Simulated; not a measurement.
## Molecular dynamics, with input and output: C3H9ClS3Zr (part 1 of 3)

- system: C3H9ClS3Zr
- method: RKS revPBE-d3bj/def2-SVP

The geometry comes from this level: PBE0-D4/def2-TZVP.

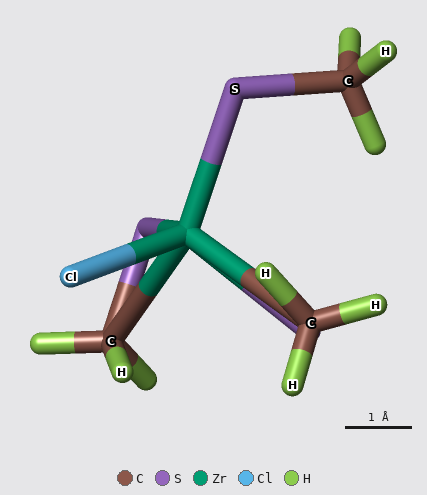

The starting structure (stick view, seen at a tilt). Sticks mark near contacts. Bond lengths as drawn: Cl–Zr 2.36 Å, C–H 1.09 to 1.10 Å, C–S 1.82 to 1.83 Å, C–Zr 3.01 to 3.04 Å and S–Zr 2.39 to 2.41 Å.

Input
```yaml
crystal:
  periodic: [false, false, false]
  atoms:
    - {symbol: C, position_ang: [-2.076718, -0.687773, 1.275222]}
    - {symbol: S, position_ang: [-1.543893, -0.493425, -0.461668]}
    - {symbol: Zr, position_ang: [0.452163, 0.657075, 0.243943]}
    - {symbol: Cl, position_ang: [-0.004316, 2.457672, 1.701218]}
    - {symbol: S, position_ang: [1.527668, 1.352785, -1.775420]}
    - {symbol: C, position_ang: [0.177860, 2.542232, -2.089463]}
    - {symbol: S, position_ang: [1.927853, -0.927665, 1.299628]}
    - {symbol: C, position_ang: [1.639363, -2.522833, 0.464307]}
    - {symbol: H, position_ang: [-2.968099, -0.087489, 1.448653]}
    - {symbol: H, position_ang: [-1.314003, -0.381531, 2.001760]}
    - {symbol: H, position_ang: [-2.292438, -1.740221, 1.454436]}
    - {symbol: H, position_ang: [-0.256851, 2.326296, -3.064201]}
    - {symbol: H, position_ang: [0.582347, 3.552796, -2.069885]}
    - {symbol: H, position_ang: [-0.633897, 2.489596, -1.351822]}
    - {symbol: H, position_ang: [2.498364, -2.741178, -0.168476]}
    - {symbol: H, position_ang: [0.734167, -2.505298, -0.140025]}
    - {symbol: H, position_ang: [1.550430, -3.291049, 1.231794]}
basis:
  gaussian: {orbitals: def2-SVP}
hamiltonian: {xc: {name: revPBE}, dispersion: d3bj}
md: {timestep: 0.5 fs, n_steps: 30, ensemble: nvt_langevin, temperature: 500, initial_velocities: maxwell_boltzmann, friction: 0.01, seed: 993}
```

Machine: 4 CPU threads, shared host.

Run as:
```bash
dft run in.yaml --threads 4 --pin off --events-out ev --progress --plain --max-ram 46080MiB --backend cuda --devices 0, --max-vram 37GiB
```

Output
```
Functional definition: revPBE
  name "revPBE"
  cite "Zhang & Yang, Phys. Rev. Lett. 80, 890 (1998) doi:10.1103/PhysRevLett.80.890"
  cite "Perdew, Burke & Ernzerhof, Phys. Rev. Lett. 77, 3865 (1996) doi:10.1103/PhysRevLett.77.3865"
  parameter kappa = 1.245
  parameter beta = 0.06672455060314922
  exchange = pbe_x(kappa = kappa, mu = beta*pi^2/3)
  correlation = pbe_c(beta = beta)
2084 factors; their error is unknown
mean field evaluation 1: about -49535.5605 eV, gradient 7.1e1 eV
mean field evaluation 2: about -49516.1676 eV, gradient 1.1e2 eV
mean field evaluation 4: about -49548.3173 eV, gradient 6.6e0 eV
mean field evaluation 8: about -49548.4414 eV, gradient 3.6e-1 eV
mean field evaluation 16: about -49548.3418 eV, gradient 2.1e-3 eV
mean field -49548.34177626 eV, -1820.8679752054 hartree, gradient 4.0e-5 eV, S^2 0.000000; 0 other end points of the search recorded, 0 dependent functions left out
the calculation of the forces begins
reference -49548.34188566 eV, -1820.8679792256 hartree; 52, 52 occupied and 138, 138 virtual orbitals, 2084 factors
md step     0: t =     0.00 fs  T =   470.6 K  F+E_penalty+E_count = -49549.76823143 eV  E_kin = 1.034080 eV  (32 SCF iters)
these checks for a lower state are left out or cut short: starts, cluster_reference, orbital_swaps, neighbouring_geometries, increment
2084 factors; their error is unknown
mean field -49548.32228658 eV, -1820.8672589727 hartree, gradient 2.5e-5 eV, S^2 0.000000; 0 other end points of the search recorded, 0 dependent functions left out
the calculation of the forces begins
reference -49548.32239600 eV, -1820.8672629937 hartree; 52, 52 occupied and 138, 138 virtual orbitals, 2084 factors
md step     1: t =     0.50 fs  T =   455.5 K  F+E_penalty+E_count = -49549.75085445 eV  E_kin = 1.000917 eV  (32 SCF iters, 3 dispersion substeps)
[... from here on the SCF iterations and repeated set-up lines of each step are left out, up to the last step ...]
md step     2: t =     1.00 fs  T =   440.1 K  F+E_penalty+E_count = -49549.70625470 eV  E_kin = 0.966977 eV  (32 SCF iters, 3 dispersion substeps)
md step     3: t =     1.50 fs  T =   418.1 K  F+E_penalty+E_count = -49549.65114599 eV  E_kin = 0.918711 eV  (32 SCF iters, 3 dispersion substeps)
md step     4: t =     2.00 fs  T =   378.6 K  F+E_penalty+E_count = -49549.60297989 eV  E_kin = 0.831910 eV  (33 SCF iters, 3 dispersion substeps)
md step     5: t =     2.50 fs  T =   353.0 K  F+E_penalty+E_count = -49549.57270868 eV  E_kin = 0.775587 eV  (33 SCF iters, 3 dispersion substeps)
md step     6: t =     3.00 fs  T =   361.8 K  F+E_penalty+E_count = -49549.56825244 eV  E_kin = 0.794923 eV  (33 SCF iters, 3 dispersion substeps)
md step     7: t =     3.50 fs  T =   359.6 K  F+E_penalty+E_count = -49549.57725057 eV  E_kin = 0.790240 eV  (34 SCF iters, 3 dispersion substeps)
md step     8: t =     4.00 fs  T =   380.5 K  F+E_penalty+E_count = -49549.58341652 eV  E_kin = 0.836013 eV  (34 SCF iters, 3 dispersion substeps)
md step     9: t =     4.50 fs  T =   400.8 K  F+E_penalty+E_count = -49549.57498752 eV  E_kin = 0.880637 eV  (33 SCF iters, 3 dispersion substeps)
md step    10: t =     5.00 fs  T =   364.8 K  F+E_penalty+E_count = -49549.54991433 eV  E_kin = 0.801554 eV  (33 SCF iters, 3 dispersion substeps)
md step    11: t =     5.50 fs  T =   350.5 K  F+E_penalty+E_count = -49549.51417730 eV  E_kin = 0.770153 eV  (33 SCF iters, 3 dispersion substeps)
md step    12: t =     6.00 fs  T =   346.7 K  F+E_penalty+E_count = -49549.46836491 eV  E_kin = 0.761854 eV  (33 SCF iters, 3 dispersion substeps)
md step    13: t =     6.50 fs  T =   327.5 K  F+E_penalty+E_count = -49549.41713692 eV  E_kin = 0.719585 eV  (33 SCF iters, 3 dispersion substeps)
md step    14: t =     7.00 fs  T =   310.2 K  F+E_penalty+E_count = -49549.37069713 eV  E_kin = 0.681628 eV  (34 SCF iters, 3 dispersion substeps)
md step    15: t =     7.50 fs  T =   304.2 K  F+E_penalty+E_count = -49549.34524723 eV  E_kin = 0.668454 eV  (34 SCF iters, 3 dispersion substeps)
md step    16: t =     8.00 fs  T =   317.1 K  F+E_penalty+E_count = -49549.35483566 eV  E_kin = 0.696754 eV  (33 SCF iters, 3 dispersion substeps)
md step    17: t =     8.50 fs  T =   315.6 K  F+E_penalty+E_count = -49549.39444676 eV  E_kin = 0.693556 eV  (33 SCF iters, 3 dispersion substeps)
md step    18: t =     9.00 fs  T =   359.4 K  F+E_penalty+E_count = -49549.45207994 eV  E_kin = 0.789706 eV  (33 SCF iters, 3 dispersion substeps)
md step    19: t =     9.50 fs  T =   403.9 K  F+E_penalty+E_count = -49549.51383588 eV  E_kin = 0.887543 eV  (34 SCF iters, 3 dispersion substeps)
md step    20: t =    10.00 fs  T =   427.5 K  F+E_penalty+E_count = -49549.56344616 eV  E_kin = 0.939401 eV  (32 SCF iters, 3 dispersion substeps)
md step    21: t =    10.50 fs  T =   453.1 K  F+E_penalty+E_count = -49549.58604887 eV  E_kin = 0.995589 eV  (32 SCF iters, 3 dispersion substeps)
md step    22: t =    11.00 fs  T =   449.1 K  F+E_penalty+E_count = -49549.57289232 eV  E_kin = 0.986946 eV  (32 SCF iters, 3 dispersion substeps)
md step    23: t =    11.50 fs  T =   432.9 K  F+E_penalty+E_count = -49549.53180771 eV  E_kin = 0.951183 eV  (32 SCF iters, 3 dispersion substeps)
md step    24: t =    12.00 fs  T =   422.6 K  F+E_penalty+E_count = -49549.48213663 eV  E_kin = 0.928569 eV  (33 SCF iters, 3 dispersion substeps)
md step    25: t =    12.50 fs  T =   397.0 K  F+E_penalty+E_count = -49549.45043884 eV  E_kin = 0.872392 eV  (34 SCF iters, 3 dispersion substeps)
md step    26: t =    13.00 fs  T =   383.1 K  F+E_penalty+E_count = -49549.45383009 eV  E_kin = 0.841770 eV  (34 SCF iters, 3 dispersion substeps)
md step    27: t =    13.50 fs  T =   403.4 K  F+E_penalty+E_count = -49549.48489172 eV  E_kin = 0.886346 eV  (34 SCF iters, 3 dispersion substeps)
md step    28: t =    14.00 fs  T =   426.2 K  F+E_penalty+E_count = -49549.52288422 eV  E_kin = 0.936583 eV  (34 SCF iters, 3 dispersion substeps)
md step    29: t =    14.50 fs  T =   439.5 K  F+E_penalty+E_count = -49549.55006996 eV  E_kin = 0.965747 eV  (34 SCF iters, 3 dispersion substeps)
these checks for a lower state are left out or cut short: starts, cluster_reference, orbital_swaps, neighbouring_geometries, increment
2084 factors; their error is unknown
mean field -49548.11191528 eV, -1820.8595279700 hartree, gradient 1.3e-5 eV, S^2 0.000000; 0 other end points of the search recorded, 0 dependent functions left out
the calculation of the forces begins
reference -49548.11202365 eV, -1820.8595319526 hartree; 52, 52 occupied and 138, 138 virtual orbitals, 2084 factors
2084 factors; their error is unknown
mean field evaluation 256: about -49548.2137 eV, gradient 1.8e-1 eV
mean field -49548.11191528 eV, -1820.8595279700 hartree, gradient 1.3e-5 eV, S^2 0.000000; 1 other end points of the search recorded, 0 dependent functions left out
the calculation of the forces begins
reference -49548.11202365 eV, -1820.8595319526 hartree; 52, 52 occupied and 138, 138 virtual orbitals, 2084 factors
md step    30: t =    15.00 fs  T =   471.1 K  F+E_penalty+E_count = -49549.55651949 eV  E_kin = 1.035131 eV  (34 SCF iters, 3 dispersion substeps)
```

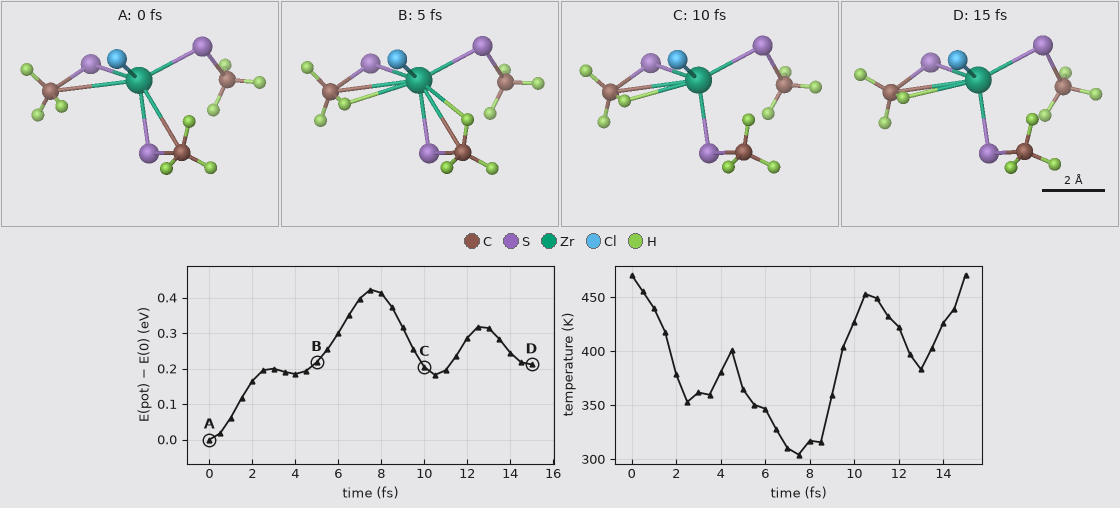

Frames of the molecular dynamics (ball-and-stick, seen at a tilt) above the curves, on which the letters mark them. The trajectory kept here has 31 frames over 15 fs. The temperature starts at 471 K, ranges from 304 to 471 K and averages 400 K over the second half. The potential energy ends 0.212 eV above its first value. After an unweighted best fit of the last frame on the first, the root-mean-square displacement is 0.21 Å, and H16 has moved furthest (0.33 Å).

```
Total energy: -49549.55662786 eV, -1820.9126201780 hartree
Atom 0 at    -2.020961    -0.775927     1.314332 Å, force     0.512832     0.808497     0.428848 eV/Å
Atom 1 at    -1.511282    -0.514441    -0.474804 Å, force    -0.439980    -0.191916     0.405092 eV/Å
Atom 2 at     0.478043     0.671381     0.238008 Å, force     0.315906    -0.359602     0.376771 eV/Å
Atom 3 at    -0.054554     2.430985     1.716885 Å, force    -0.042270     0.280181     0.168495 eV/Å
Atom 4 at     1.622019     1.347754    -1.759717 Å, force     0.144533     0.102639    -0.481495 eV/Å
Atom 5 at     0.197230     2.478469    -2.120656 Å, force    -0.274366     1.126561     0.482339 eV/Å
Atom 6 at     1.960315    -0.908643     1.385004 Å, force    -0.422921    -0.547375    -0.593457 eV/Å
Atom 7 at     1.428405    -2.468184     0.392964 Å, force    -0.368780    -0.163101     1.636026 eV/Å
Atom 8 at    -2.939285    -0.198716     1.551961 Å, force     0.119097    -0.020424    -0.183916 eV/Å
Atom 9 at    -1.230098    -0.464160     2.059944 Å, force    -0.231299     0.122452    -0.467650 eV/Å
Atom 10 at    -2.174072    -1.824166     1.566233 Å, force    -0.187160    -0.727662    -0.328635 eV/Å
Atom 11 at    -0.470089     2.083296    -2.921971 Å, force     0.238261    -0.025165     0.227147 eV/Å
Atom 12 at     0.547055     3.542923    -2.417201 Å, force    -0.281127    -1.350914     0.504798 eV/Å
Atom 13 at    -0.412347     2.576962    -1.150666 Å, force     0.193241     0.225691    -0.982660 eV/Å
Atom 14 at     2.300800    -2.824322    -0.168952 Å, force    -0.000230     0.168410    -0.549363 eV/Å
Atom 15 at     0.482257    -2.252159    -0.153050 Å, force     0.551688    -0.138333    -0.302697 eV/Å
Atom 16 at     1.186048    -3.283902     1.145019 Å, force     0.172575     0.690062    -0.339642 eV/Å
Dipole moment:    -0.369313    -0.211626    -0.113816 e Å
```

Trajectory as extended XYZ (Å, eV, eV/Å), 28 of the 31 frames kept, from step=0 to step=30
```
17
Properties=species:S:1:pos:R:3:forces:R:3 step=0 time_fs=0.0 energy=-49549.76823 temperature=470.6
C    -2.0767   -0.6878    1.2752    0.0409   0.0170  -0.0894
S    -1.5439   -0.4934   -0.4617   -0.0318  -0.0837  -0.5963
Zr    0.4522    0.6571    0.2439    0.0318   0.0082   0.0623
Cl   -0.0043    2.4577    1.7012   -0.0637   0.2598   0.2099
S     1.5277    1.3528   -1.7754    0.5073  -0.2934  -0.1451
C     0.1779    2.5422   -2.0895    0.0655  -0.0552   0.0323
S     1.9279   -0.9277    1.2996    0.2352   0.2811   0.3253
C     1.6394   -2.5228    0.4643    0.0025   0.0988   0.0657
H    -2.9681   -0.0875    1.4487   -0.4982   0.3203   0.1265
H    -1.3140   -0.3815    2.0018    0.3788   0.1447   0.3607
H    -2.2924   -1.7402    1.4544   -0.1302  -0.5711   0.1211
H    -0.2569    2.3263   -3.0642   -0.2537  -0.0951  -0.5347
H     0.5823    3.5528   -2.0699    0.1983   0.5713  -0.0019
H    -0.6339    2.4896   -1.3518   -0.3991  -0.0294   0.3549
H     2.4984   -2.7412   -0.1685    0.4633  -0.1382  -0.3537
H     0.7342   -2.5053   -0.1400   -0.5001   0.0043  -0.3352
H     1.5504   -3.2910    1.2318   -0.0466  -0.4394   0.3977
17
Properties=species:S:1:pos:R:3:forces:R:3 step=1 time_fs=0.5 energy=-49549.75085 temperature=455.5
C    -2.0776   -0.6907    1.2759    0.7325  -0.1755  -0.2601
S    -1.5426   -0.4942   -0.4618   -0.0724  -0.0967  -0.6046
Zr    0.4526    0.6573    0.2434    0.0435   0.0096   0.0585
Cl   -0.0061    2.4564    1.7014   -0.0644   0.2634   0.2129
S     1.5300    1.3537   -1.7746    0.5228  -0.3246  -0.1789
C     0.1780    2.5398   -2.0928    0.0397   0.2132   0.2242
S     1.9285   -0.9255    1.3027    0.2341   0.2390   0.2549
C     1.6328   -2.5206    0.4608   -0.6445   0.2281  -0.0005
H    -2.9497   -0.0999    1.4491   -1.1481   0.7726   0.2283
H    -1.3089   -0.3760    1.9924    0.3638   0.0933   0.3956
H    -2.2949   -1.7370    1.4551   -0.1264  -0.7674   0.1614
H    -0.2741    2.3136   -3.0604   -0.1755  -0.0327  -0.4641
H     0.5976    3.5576   -2.0703   -0.0438   0.1895  -0.0572
H    -0.6293    2.4810   -1.3392   -0.2255   0.0501   0.1829
H     2.4792   -2.7474   -0.1720    0.7206  -0.1776  -0.5015
H     0.7151   -2.5002   -0.1521   -0.0890  -0.0012  -0.0181
H     1.5407   -3.2783    1.2376   -0.0673  -0.4831   0.3662
17
Properties=species:S:1:pos:R:3:forces:R:3 step=2 time_fs=1.0 energy=-49549.70625 temperature=440.1
C    -2.0782   -0.6935    1.2769    1.3925  -0.3811  -0.3955
S    -1.5412   -0.4950   -0.4619   -0.1177  -0.1107  -0.6073
Zr    0.4531    0.6575    0.2430    0.0554   0.0129   0.0528
Cl   -0.0077    2.4552    1.7016   -0.0650   0.2670   0.2160
S     1.5324    1.3547   -1.7738    0.5394  -0.3549  -0.2098
C     0.1784    2.5372   -2.0961   -0.0090   0.4572   0.3532
S     1.9293   -0.9232    1.3057    0.2334   0.1897   0.1827
C     1.6263   -2.5186    0.4573   -1.2125   0.3174  -0.0212
H    -2.9340   -0.1096    1.4508   -1.7321   1.1845   0.3258
H    -1.3017   -0.3705    1.9834    0.3100   0.0288   0.4029
H    -2.2971   -1.7355    1.4566   -0.1137  -0.8963   0.1925
H    -0.2923    2.3003   -3.0578   -0.0673   0.0457  -0.3328
H     0.6118    3.5634   -2.0710   -0.2793  -0.1808  -0.1134
H    -0.6242    2.4731   -1.3262   -0.0675   0.1246   0.0130
H     2.4605   -2.7536   -0.1778    0.9363  -0.2124  -0.6181
H     0.6961   -2.4947   -0.1641    0.2792  -0.0107   0.2748
H     1.5316   -3.2673    1.2444   -0.0821  -0.4808   0.2846
17
Properties=species:S:1:pos:R:3:forces:R:3 step=3 time_fs=1.5 energy=-49549.65115 temperature=418.1
C    -2.0785   -0.6961    1.2780    1.8943  -0.5580  -0.4885
S    -1.5398   -0.4960   -0.4619   -0.1636  -0.1243  -0.6085
Zr    0.4536    0.6579    0.2426    0.0667   0.0136   0.0475
Cl   -0.0093    2.4540    1.7018   -0.0657   0.2718   0.2199
S     1.5350    1.3556   -1.7729    0.5545  -0.3811  -0.2441
C     0.1790    2.5345   -2.0999   -0.0976   0.6353   0.4596
S     1.9303   -0.9209    1.3088    0.2299   0.1416   0.1104
C     1.6195   -2.5166    0.4539   -1.6230   0.3531  -0.0450
H    -2.9229   -0.1165    1.4535   -2.1512   1.4916   0.4004
H    -1.2934   -0.3657    1.9746    0.2369  -0.0373   0.4025
H    -2.3000   -1.7360    1.4585   -0.0876  -0.9481   0.2105
H    -0.3104    2.2875   -3.0569    0.0573   0.1272  -0.1676
H     0.6247    3.5681   -2.0726   -0.4819  -0.4856  -0.1661
H    -0.6185    2.4663   -1.3128    0.0836   0.1925  -0.1694
H     2.4438   -2.7602   -0.1858    1.0522  -0.2244  -0.6622
H     0.6780   -2.4896   -0.1755    0.5876  -0.0190   0.5292
H     1.5235   -3.2577    1.2518   -0.0926  -0.4489   0.1715
```

Run time: the run behind this (17 atoms in its input) needed 33 s of wall time on one NVIDIA H100 GPU, with 4 threads of AMD EPYC 7R13. The machine and GPU were shared, and the program was a development build.
